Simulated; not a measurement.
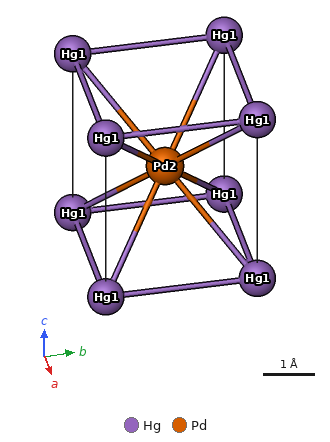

The structure (ball-and-stick view of the cell of the calculation, seen at an oblique angle; atoms are numbered from 1 in the order of the input). Near neighbours in the crystal (not all of them lie inside the picture): Hg has 4 Hg at 3.06 Å and 8 Pd at 2.87 Å; Pd has 8 Hg at 2.87 Å and 4 Pd at 3.06 Å.

Run report: HgPd, field-gradient calculation

HgPd (P4/mmm, 2 atoms in the cell), computed with DFT, r2SCAN, all-electron PAW with datasets made for the crystal, scalar-relativistic, no spin polarisation.

The structure derives from a Materials Project entry. It belongs to a series of runs on one base structure; here: point nuclei, crystal datasets. Figures and captions count atoms from 1; the log counts them from 0 in places.

## The input
```yaml
crystal:
  lattice:
    - [3.0613919037, 0.0, 0.0]
    - [0.0, 3.0613919037, 0.0]
    - [0.0, 0.0, 3.77477032]
  atoms:
    - { symbol: Hg, position: [0.0, 0.0, 0.0] }
    - { symbol: Pd, position: [0.5, 0.5, 0.5] }
kpoints:
  mp_grid: { grid: [12, 12, 10] }
scf:
  occupations: { method: fermi_dirac, width: 0.08 }
hamiltonian:
  xc: r2scan
  pseudopotentials: { kind: all_electron, datasets: crystal, nuclear_model: point }
output:
  forces: true
  stress: true
  eigenvalues: true
  efg: { contact_densities: true }
```

Run as:
```bash
dft run input.yaml --threads 1 --pin off --max-ram 2048MiB --backend cpu --events-out ev --progress --plain --runs-dir out
```

## The program's output
```
hamiltonian.pseudopotentials.datasets: crystal makes datasets for this crystal and solves the spheres of its atoms anew in each pass: cutoff 260.0 eV, the density's 1820.0 eV; recipe fe14fbf6468c.33.16, for an error of 0.50 meV an atom under PBE, 1.0 meV for the cell; an energy difference from a run of another recipe may be off by several times the error for the cell, under r2SCAN by more, where some 0.1 meV an atom stays at smaller errors; Pd in spheres of 1.376 Å, 18 of its electrons in bands; Hg in spheres of 1.376 Å, 20 of its electrons in bands
Pd, Hg: output.efg is read without spin–orbit coupling, which moves field gradients at and beside such atoms by some per cent and up to a factor of two; PAW files take it under magnetization.noncollinear and magnetization.spin_orbit
Engine: dft, aarch64-unknown-linux-gnu
Pseudopotentials: kind: all_electron
Pseudopotential: Hg, paw, valence charge 20, recommended cutoff 260 eV (normal), crystal/all_electron/r2scan/scalar/Hg, Koelling and Harmon's equation, point nucleus
Pseudopotential: Pd, paw, valence charge 18, recommended cutoff 260 eV (normal), crystal/all_electron/r2scan/scalar/Pd, Koelling and Harmon's equation, point nucleus
Functional definition: r2SCAN
  parameter k0 = 0.174
  parameter k1 = 0.065
  parameter a1 = 4.9479
  exchange = r2scan_x(k0 = k0, k1 = k1, a1 = a1)
  correlation = r2scan_c
Crystal: 2 atoms, lattice volume = 35.378 Å³
Basis set: ecut = 260 eV, 345 PW (Γ), exchange–correlation on 72×72×81 points (27 copies of the dense FFT grid, shifted against one another)
Bands: 23, of which v1, the nominal top of the filled ones, is band 19 counted from 1 (18 counted from 0)
Symmetry: 16 space group operations
Space group: P4/mmm (ITA 123), of the structure as read, at distance tolerance 3.3e-5 Å
k-points: 168 of 1440
Non-local potential: Hg, projectors of the file, l = 0: 3, l = 1: 2, l = 2: 2
Non-local potential: Pd, projectors of the file, l = 0: 2, l = 1: 2, l = 2: 2
PAW form: soft (Blöchl's): semilocal exchange-correlation on the pseudo side does not see the compensation charge
PAW one-centre angular grid: Hg, 590 points (default); XC on its mesh's 1009 points in the sphere
PAW one-centre angular grid: Pd, 590 points (default); XC on its mesh's 1009 points in the sphere
Initial density: superposition of atomic densities (neutral atoms: chi_scale 0, normalization atom)
Initial wavefunctions: pseudopotential atomic-orbital guess
Functional: x = r2scan, c = r2scan; τ floored in thin density (d = 2e-4 eV/Å³)
iter 1 solved again at ethr=2.47e-3 eV; its pass at ethr=1.00e-1 eV (dr2=9.40e-1 eV) is discarded
SCF iter   1: F=—  HF=-671350.387499 eV  |F-HF|=—  |Δ(HF+E_count)|=         —  Δρ=3.49e-2  dr2=9.35e-1  dr2_τ=3.36e-3  ethr=2.47e-3  ⟨swp⟩=3.1  Hψ=18887  notcnv=0
preconditioner: auto → Kerker (q_TF=auto, 2.761 Å⁻¹)  [metal: Δε(μ)=0.023 eV  Ē_g=11.396 eV  σ=0.080 eV  W_gap=0.07  n_scr=14 (ndim 8)  ℏωp=29.3 eV  f_vac=0.000  D(μ)=0.51/eV (n_scr^D=0)]
SCF iter   2: F=—  HF=-671350.258777 eV  |F-HF|=—  |Δ(HF+E_count)|=   1.29e-1  Δρ=2.05e-2  dr2=3.28e-1  dr2_τ=3.09e-4  ethr=2.46e-3  ⟨swp⟩=2.7  Hψ=7895  notcnv=0  defer=1
SCF iter   3: F=—  HF=-671350.192483 eV  |F-HF|=—  |Δ(HF+E_count)|=   6.63e-2  Δρ=8.90e-3  dr2=6.44e-2  dr2_τ=1.46e-4  ethr=8.62e-4  ⟨swp⟩=2.7  Hψ=7901  notcnv=0  defer=7
SCF iter   4: F=—  HF=-671350.195728 eV  |F-HF|=—  |Δ(HF+E_count)|=   3.25e-3  Δρ=8.37e-3  dr2=2.16e-2  dr2_τ=6.06e-5  ethr=1.69e-4  ⟨swp⟩=2.9  Hψ=9166  notcnv=0
SCF iter   5: F=—  HF=-671350.210575 eV  |F-HF|=—  |Δ(HF+E_count)|=   1.48e-2  Δρ=4.15e-3  dr2=5.68e-3  dr2_τ=3.20e-5  ethr=5.69e-5  ⟨swp⟩=3.0  Hψ=8778  notcnv=0  recentre
SCF iter   6: F=—  HF=-671350.217240 eV  |F-HF|=—  |Δ(HF+E_count)|=   6.66e-3  Δρ=1.79e-3  dr2=1.16e-3  dr2_τ=3.63e-5  ethr=1.49e-5  ⟨swp⟩=3.0  Hψ=9009  notcnv=0
SCF iter   7: F=—  HF=-671350.219437 eV  |F-HF|=—  |Δ(HF+E_count)|=   2.20e-3  Δρ=1.54e-3  dr2=1.34e-3  dr2_τ=1.12e-6  ethr=3.07e-6  ⟨swp⟩=3.0  Hψ=8396  notcnv=0
SCF iter   8: F=—  HF=-671350.219081 eV  |F-HF|=—  |Δ(HF+E_count)|=   3.56e-4  Δρ=8.44e-4  dr2=2.42e-4  dr2_τ=4.90e-6  ethr=3.07e-6  ⟨swp⟩=3.0  Hψ=8952  notcnv=0  recentre
SCF iter   9: F=—  HF=-671350.219269 eV  |F-HF|=—  |Δ(HF+E_count)|=   1.88e-4  Δρ=2.78e-4  dr2=3.40e-5  dr2_τ=5.03e-8  ethr=6.36e-7  ⟨swp⟩=3.0  Hψ=8676  notcnv=0
SCF iter  10: F=—  HF=-671350.219397 eV  |F-HF|=—  |Δ(HF+E_count)|=   1.28e-4  Δρ=1.21e-4  dr2=1.20e-5  dr2_τ=4.29e-8  ethr=8.94e-8  ⟨swp⟩=3.0  Hψ=8209  notcnv=0
SCF iter  11: F=—  HF=-671350.219398 eV  |F-HF|=—  |Δ(HF+E_count)|=   4.38e-7  Δρ=7.11e-5  dr2=3.85e-6  dr2_τ=4.24e-9  ethr=3.16e-8  ⟨swp⟩=2.2  Hψ=7139  notcnv=0
SCF iter  12: F=—  HF=-671350.219398 eV  |F-HF|=—  |Δ(HF+E_count)|=   1.33e-7  Δρ=3.15e-5  dr2=5.99e-7  dr2_τ=6.17e-10  ethr=1.01e-8  ⟨swp⟩=3.0  Hψ=7459  notcnv=0
SCF iter  13: F=—  HF=-671350.219398 eV  |F-HF|=—  |Δ(HF+E_count)|=   4.03e-8  Δρ=1.48e-5  dr2=1.30e-7  dr2_τ=4.07e-11  ethr=1.58e-9  ⟨swp⟩=2.1  Hψ=7135  notcnv=0
SCF iter  14: F=—  HF=-671350.219398 eV  |F-HF|=—  |Δ(HF+E_count)|=   3.49e-9  Δρ=7.31e-6  dr2=2.30e-8  dr2_τ=2.75e-11  ethr=3.41e-10  ⟨swp⟩=2.8  Hψ=7343  notcnv=0
iter 15 solved again at ethr=1.00e-12 eV; its pass at ethr=6.05e-11 eV (dr2=2.07e-10 eV) is discarded
SCF iter  15: F=-671350.219398 eV  HF=-671350.219398 eV  |F-HF|=1.16e-10  |Δ(HF+E_count)|=   2.10e-9  Δρ=6.35e-7  dr2=1.97e-10  dr2_τ=1.11e-12  ethr=1.05e-12 (applied; sched 1.00e-12)  ⟨swp⟩=3.0  Hψ=15284  notcnv=0
SCF 1 converged in 15 iterations: F = -671350.219405 eV  dr2 = 1.97e-10
  Residual-converged pass: ⟨swp⟩=1.0  Hψ=3868  notcnv=0  max |occ|·‖R‖ = 4.9e-6 eV (tolerance 5.3e-6 eV)  dr2=1.97e-10  dr2_τ=1.11e-12  dr2_onsite=2.36e-9  max |Δocc| = 6.4e-13
  greatest PAW one-centre occupation: 1.031 electrons in one spin orbital (limit 2), on the Hg atom at site 0 (counted from 0), in its partial waves of l = 0
```

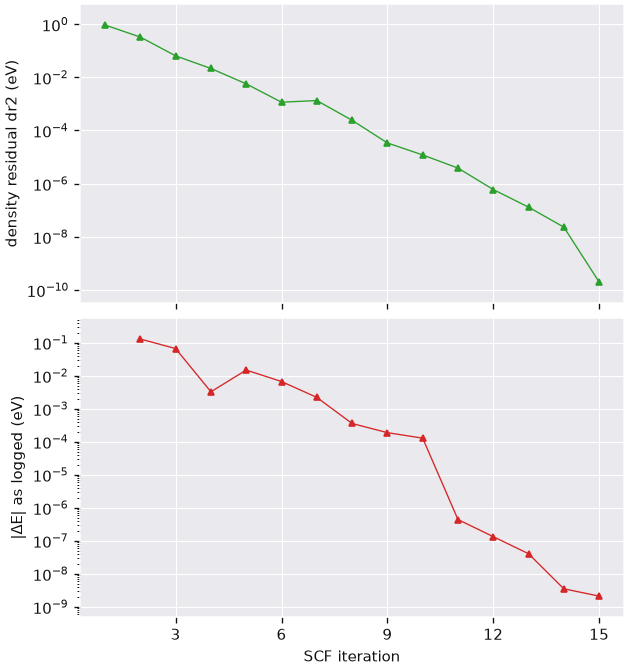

Convergence of the self-consistent field: density residual dr2 and size of the energy change against the SCF iteration. The residual falls almost steadily, with no more than small rises.

```
SCF converged after 15 iterations
Free energy (F): -671350.219405 eV
Harris-Foulkes:  -671350.219405 eV  (|F-HF|=1.16e-10)
Internal energy: -671350.208554 eV  (E = F + TS)
E sigma→0 (E₀):  -671350.213979 eV
Entropy (-TS):   -0.010851 eV (-5.425 meV/atom)
Past the cutoff: the bands carry plane waves up to 2.50 times it, of which those up to 1.5 times it add -0.000999 eV an atom, each by itself; the spheres take 0.002205 eV an atom off the energy for waves past 2.50 times it
Past the cutoffs: a stress includes 0.0119 GPa for waves and charges beyond them, in addition to the slope of what the spheres take
In the spheres:  the bands' charges fall short by 2.2e-6 e at most (sound up to 1e-3)
Fermi energy:    21.428818 eV
--- Per-component energies (eV) ---
  E_band       = -409.330704
  E_kinetic    = 377.887183
  E_local      = -3293.367118  (includes V_loc(G=0)·N_el)
  E_nonlocal   = 281.017476
  E_hartree    = 1739.997743
  E_xc         = -113.905160
  E_vxc        = -168.199446  (∫ρ·V_xc dr)
  E_paw        = -675732.524884  (= ΣΔE_a)
  E_vpaw       = -12260.294988  (= ΣTr[D̂ρ^β])
  E_vtau       = 12.600345  (kinetic-family band-sum trace: ∫τ·v_τ [+ j·A + Jᵃ·Aᵃ] dr)
  E_ewald      = -5770.343936
  E_smearing   = -0.010851  (= −TS)
  E_closure    = 11161.030143  (closes the sum)
  Σ components = -671350.219405   (vs F -671350.219405, Δ=0.00e0)
  The terms above E_closure are by the made datasets' own strengths, without shells solved beside the bands.
--- Forces (eV/Å), atoms counted from 1 ---
  atom   1  Hg    -0.00000000    -0.00000000     0.00000000
  atom   2  Pd    -0.00000000    -0.00000000     0.00000000
  max |Σ_I F_I| component: 3.02e-29 eV/Å
--- Stress (GPa, compression-positive) ---
       -1.328132       0.000000       0.000000
        0.000000      -1.328132       0.000000
        0.000000       0.000000      -1.507805
  P = ⅓ Tr σ = -1.3880 GPa (-13.880 kbar)
--- PAW observables at the nuclei: V_zz in 10²¹ V/m², potentials from the cell's mean, atoms counted from 1 ---
  atom   1  Hg V_zz =    -9.594134   η = 0.0000   by run symmetry: allowed
            electrostatic potential = -16810.320524 V   contact ρ = 17018222.746605 e/Å³
  atom   2  Pd V_zz =    +2.938214   η = 0.0000   by run symmetry: allowed
            electrostatic potential = -7256.416459 V   contact ρ = 907537.855048 e/Å³
--- Band table (eV; the first three rows and the last of 168) ---
  k-point 0: bands = ["-96.3004", "-65.0730", "-44.0316", "-44.0316", "-44.0232", "-30.0318", "-29.9595", "-29.9595", "11.7834", "12.5767", "12.9411", "14.0869", "14.0869", "14.5253", "18.0261", "18.5710", "19.7899", "19.7899", "19.9328", "24.1447", "29.6818"]
  k-point 1: bands = ["-96.3004", "-65.0730", "-44.0315", "-44.0315", "-44.0234", "-30.0324", "-29.9595", "-29.9595", "11.8824", "12.5933", "13.0177", "14.0956", "14.0956", "14.5321", "17.9909", "18.5261", "19.7089", "19.7089", "19.9188", "23.3069", "30.1281"]
  k-point 2: bands = ["-96.3004", "-65.0730", "-44.0315", "-44.0315", "-44.0238", "-30.0340", "-29.9595", "-29.9595", "12.1378", "12.6376", "13.2736", "14.1192", "14.1192", "14.5500", "17.8982", "18.3578", "19.5054", "19.5054", "19.8821", "21.7436", "30.8770"]
  k-point 167: bands = ["-96.2983", "-65.0641", "-44.0681", "-44.0681", "-44.0186", "-30.0251", "-30.0241", "-30.0241", "12.8956", "13.3268", "13.3268", "14.5990", "15.2206", "17.1418", "17.4181", "17.4181", "19.6249", "20.5028", "22.8637", "26.8663", "26.8663"]
```

## Summary

| quantity | value |
| --- | --- |
| outcome | converged |
| space group (tolerance 0.01 Å) | P4/mmm (123) |
| electrons in bands (core shells apart) | 38 |
| free energy | −671350.2194 eV |
| Fermi energy | 21.429 eV |
| pressure | −1.39 GPa |
| field gradient V_zz (10²¹ V/m²) | Hg −9.59, Pd 2.94 |
| largest force (length of the vector) | under 0.001 eV/Å |
| hardware | 1 thread of an Arm (aarch64) CPU, shared host |
| wall time | 53 s |
| peak memory | 0.92 GiB |

The program warns: the field gradients leave out spin–orbit coupling. Spin–orbit coupling is left out, which matters for Hg.
